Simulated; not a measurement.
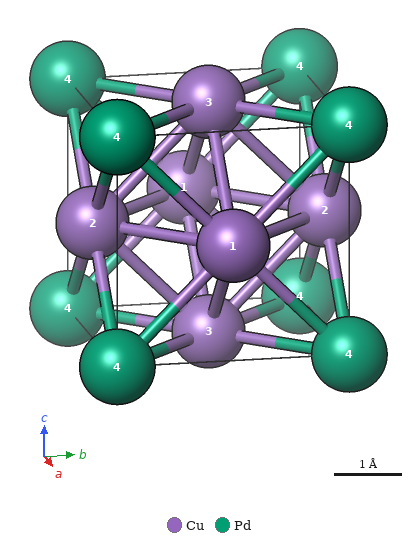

*The input geometry (ball-and-stick view of the cell of the calculation, seen slightly off an axis; atoms are numbered from 1 in the order of the input). An atom can appear more than once, as a periodic image.*

Near neighbours in the periodic cell (some may lie outside the picture): Cu has 8 Cu at 2.54 Å and 4 Pd at 2.54 Å; Pd has 12 Cu at 2.54 Å.

## Run report: Cu3Pd, single-point calculation

System: Cu3Pd (Pm-3m, 4 atoms in the cell).
Method: DFT LDA, scalar-relativistic, plane waves, PAW, no spin polarisation.

The structure derives from an entry of the Crystallography Open Database. It belongs to a series of runs on one base structure; here: volume × 0.98, shape and atoms relaxed. Figures and captions count atoms from 1; the log counts them from 0 in places.

The input
```yaml
crystal:
  lattice:
    - [3.5884903761, 0.0, 0.0]
    - [0.0, 3.5884903761, 0.0]
    - [0.0, 0.0, 3.5884903761]
  atoms:
    - { symbol: Cu, position: [0.0, 0.5, 0.5] }
    - { symbol: Cu, position: [0.5, 0.0, 0.5] }
    - { symbol: Cu, position: [0.5, 0.5, 0.0] }
    - { symbol: Pd, position: [0.0, 0.0, 0.0] }
basis:
  ecutwfc: 420
kpoints:
  mp_grid: { grid: [12, 12, 12] }
hamiltonian:
  xc: lda
scf:
  occupations: { method: fermi_dirac, width: 0.15 }
output:
  forces: true
  stress: true
  eigenvalues: true
```

Launched with:
```bash
dft run input.yaml --threads 1 --pin off --max-ram 3072MiB --backend cpu --events-out ev --progress --plain --runs-dir out
```

Log
```
band count auto-derived: 46 (N_el = 75.0; filled up to band 38; 45 by the electrons, moments and atoms)
Engine: dft, aarch64-unknown-linux-gnu
Pseudopotentials: kind: paw
Pseudopotential: Cu, paw, valence charge 19, recommended cutoff 420 eV (normal), Cu.paw
Pseudopotential: Pd, paw, valence charge 18, recommended cutoff 420 eV (normal), Pd.paw
Functional definition: SPW92
  exchange = slater_x
  correlation = pw_c
Crystal: 4 atoms, lattice volume = 46.210 Å³
Basis set: ecut = 420 eV, 895 PW (Γ)
Bands: 46, of which v1, the nominal top of the filled ones, is band 38 counted from 1 (37 counted from 0)
Symmetry: 48 space group operations
Space group: Pm-3m (ITA 221), of the structure as read, at distance tolerance 3.6e-5 Å
k-points: 84 of 1728
Non-local potential: Cu, projectors of the file, l = 0: 3, l = 1: 2, l = 2: 3, l = 3: 1
Non-local potential: Pd, projectors of the file, l = 0: 2, l = 1: 2, l = 2: 2, l = 3: 1
PAW form: soft (Blöchl's): semilocal exchange-correlation on the pseudo side does not see the compensation charge
PAW frozen core: Cu, regenerated for the run's functional, and the local potential with it (the file was generated under x = pbe(κ = 0.804, μ = 0.2195149727645171), c = pbe(β = 0.06672455060314922))
PAW frozen core: Pd, regenerated for the run's functional, and the local potential with it (the file was generated under x = pbe(κ = 0.804, μ = 0.2195149727645171), c = pbe(β = 0.06672455060314922))
PAW one-centre angular grid: Cu, 590 points (default); XC on 64 Gauss nodes
PAW one-centre angular grid: Pd, 590 points (default); XC on 64 Gauss nodes
Initial density: superposition of atomic densities (neutral atoms: chi_scale 0, normalization atom), corrected by the library's trained network
Initial wavefunctions: pseudopotential atomic-orbital guess
Functional: x = slater, c = lda
SCF iter   1: F=—  HF=-26512.186707 eV  |F-HF|=—  |Δ(HF+E_count)|=         —  Δρ=2.06e-2  dr2=9.42e-2  ethr=1.77e-3  ⟨swp⟩=5.4  Hψ=14353  notcnv=0  defer=51
preconditioner: auto → Kerker (q_TF=auto, 2.958 Å⁻¹)  [metal: Δε(μ)=0.044 eV  Ē_g=11.190 eV  σ=0.150 eV  W_gap=0.07  n_scr=18 (ndim 8)  ℏωp=35.8 eV  f_vac=0.000  D(μ)=1.43/eV (n_scr^D=6)]
SCF iter   2: F=—  HF=-26512.161998 eV  |F-HF|=—  |Δ(HF+E_count)|=   2.47e-2  Δρ=4.01e-3  dr2=6.75e-3  ethr=1.26e-4  ⟨swp⟩=2.0  Hψ=6768  notcnv=0  defer=107
SCF iter   3: F=—  HF=-26512.160586 eV  |F-HF|=—  |Δ(HF+E_count)|=   1.41e-3  Δρ=2.50e-3  dr2=1.69e-3  ethr=9.00e-6  ⟨swp⟩=1.8  Hψ=4000  notcnv=0  defer=107
SCF iter   4: F=—  HF=-26512.160103 eV  |F-HF|=—  |Δ(HF+E_count)|=   4.83e-4  Δρ=2.19e-4  dr2=2.38e-5  ethr=2.25e-6  ⟨swp⟩=2.1  Hψ=4667  notcnv=0  defer=108
SCF iter   5: F=—  HF=-26512.160116 eV  |F-HF|=—  |Δ(HF+E_count)|=   1.21e-5  Δρ=1.42e-4  dr2=1.27e-5  ethr=3.17e-8  ⟨swp⟩=2.0  Hψ=5498  notcnv=0  defer=108
SCF iter   6: F=—  HF=-26512.160113 eV  |F-HF|=—  |Δ(HF+E_count)|=   2.36e-6  Δρ=4.72e-5  dr2=1.69e-6  ethr=1.70e-8  ⟨swp⟩=2.1  Hψ=5199  notcnv=0  defer=108
SCF iter   7: F=-26512.160113 eV  HF=-26512.160113 eV  |F-HF|=5.62e-8  |Δ(HF+E_count)|=   2.07e-7  Δρ=1.26e-5  dr2=9.09e-8  ethr=1.33e-10  ⟨swp⟩=7.0  Hψ=17417  notcnv=0
SCF 1 converged in 7 iterations: F = -26512.160113 eV  dr2 = 9.09e-8
  greatest PAW one-centre occupation: 1.000 electrons in one spin orbital (limit 2), on the Cu atom at site 2 (counted from 0), in its partial waves of l = 0
SCF converged after 7 iterations
Free energy (F): -26512.160113 eV
Harris-Foulkes:  -26512.160113 eV  (|F-HF|=5.62e-8)
Internal energy: -26512.054658 eV  (E = F + TS)
E sigma→0 (E₀):  -26512.107386 eV
Entropy (-TS):   -0.105455 eV (-26.364 meV/atom)
Fermi energy:    19.079727 eV
--- Per-component energies (eV) ---
  E_band       = -1084.797164
  E_kinetic    = 1421.648600
  E_local      = -13460.965471  (includes V_loc(G=0)·N_el)
  E_nonlocal   = 1406.343608
  E_hartree    = 5899.680023
  E_xc         = -438.490354
  E_vxc        = -562.606875  (∫ρ·V_xc dr)
  E_paw        = -8402.943774  (= ΣΔE_a)
  E_vpaw       = -1688.579333  (= ΣTr[D̂ρ^β])
  E_aug_tail   = 0.000844  (compensation charges beyond the density's cutoff)
  E_ewald      = -12939.357847
  E_core_change = 2.029714  (= ΣΔE_core)
  E_smearing   = -0.105455  (= −TS)
  E_closure    = 0.000000  (closes the sum)
  Σ components = -26512.160113   (vs F -26512.160113, Δ=0.00e0)
--- Forces (eV/Å), atoms counted from 1 ---
  atom   1  Cu     0.00000000    -0.00000000    -0.00000000
  atom   2  Cu     0.00000000    -0.00000000    -0.00000000
  atom   3  Cu     0.00000000    -0.00000000    -0.00000000
  atom   4  Pd    -0.00000000    -0.00000000    -0.00000000
  max |Σ_I F_I| component: 1.77e-28 eV/Å
--- Stress (GPa, compression-positive) ---
        4.211216       0.000000       0.000000
        0.000000       4.211216      -0.000000
        0.000000       0.000000       4.211216
  P = ⅓ Tr σ = 4.2112 GPa (42.112 kbar)
--- Band table (eV; the first three rows and the last of 84) ---
  k-point 0: bands = ["-92.4730", "-92.4570", "-92.4570", "-65.1885", "-50.3351", "-50.3351", "-50.3351", "-50.2671", "-50.2671", "-50.2671", "-50.2491", "-50.2491", "-50.2491", "-30.9920", "-30.9920", "-30.9920", "9.7582", "13.3134", "13.3134", "14.1288", "14.1288", "14.1288", "14.2763", "16.0871", "16.0871", "16.0871", "17.1170", "17.1170", "17.6655", "17.8064", "17.8064", "17.8064", "18.2078", "18.2078", "18.6842", "18.6842", "18.6842", "21.0741", "21.0741", "21.0741", "27.9307", "28.0970", "28.0970", "31.5351", "31.5351", "31.5351"]
  k-point 1: bands = ["-92.4728", "-92.4572", "-92.4570", "-65.1885", "-50.3344", "-50.3344", "-50.3338", "-50.2673", "-50.2673", "-50.2671", "-50.2505", "-50.2496", "-50.2496", "-30.9929", "-30.9921", "-30.9921", "9.8486", "13.3545", "13.3582", "14.1563", "14.1617", "14.1617", "14.3043", "16.0547", "16.1119", "16.1119", "17.0892", "17.1265", "17.6397", "17.6993", "17.6993", "17.8065", "18.1548", "18.1771", "18.4946", "18.4946", "18.6821", "20.6336", "21.3933", "21.3933", "27.9908", "28.0700", "28.6361", "31.3714", "31.4785", "31.4785"]
  k-point 2: bands = ["-92.4720", "-92.4579", "-92.4570", "-65.1884", "-50.3323", "-50.3323", "-50.3301", "-50.2679", "-50.2679", "-50.2672", "-50.2543", "-50.2510", "-50.2510", "-30.9951", "-30.9921", "-30.9921", "10.1166", "13.4578", "13.4863", "14.2368", "14.2604", "14.2604", "14.3875", "15.9609", "16.1861", "16.1861", "17.0088", "17.1535", "17.3718", "17.3718", "17.5590", "17.8067", "17.9923", "18.0957", "18.1508", "18.1508", "18.6766", "19.6468", "22.1408", "22.1408", "27.9914", "28.0165", "30.0824", "30.9843", "31.0733", "31.0733"]
  k-point 83: bands = ["-92.4623", "-92.4623", "-92.4623", "-65.1874", "-50.3746", "-50.3084", "-50.3084", "-50.3084", "-50.2716", "-50.2716", "-50.2387", "-50.2387", "-50.2387", "-31.0002", "-31.0002", "-31.0002", "13.1992", "13.1992", "13.1992", "14.3021", "15.8377", "15.8377", "16.0370", "16.0370", "16.0370", "16.1316", "16.1316", "16.1316", "17.6657", "17.6657", "17.6657", "17.9806", "18.1459", "18.1459", "18.1459", "18.2947", "18.2947", "18.7218", "18.7218", "18.7218", "24.4466", "24.4466", "24.4466", "25.1268", "39.0857", "39.0857"]
```

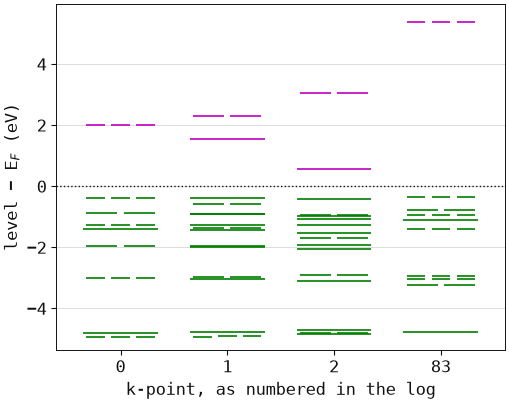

*Kohn–Sham levels near the Fermi level (dotted) at the few k-points that the log prints; levels within 0.02 eV of each other stand side by side.*

The system is metallic on the full mesh.

Key numbers

- outcome: converged
- space group (tolerance 0.01 Å): Pm-3m (221)
- electrons treated: 75
- free energy: −26512.1601 eV
- Fermi energy: 19.080 eV
- gap on the k-point mesh: none (metallic)
- pressure: 4.21 GPa
- largest force (length of the vector): under 0.001 eV/Å
- hardware: 1 thread of Arm Neoverse V1, 24 GiB of memory available, shared host
- wall time: 8.2 s
- peak memory: 0.38 GiB

Remarks

Results for this metal are sensitive to the k-point mesh.
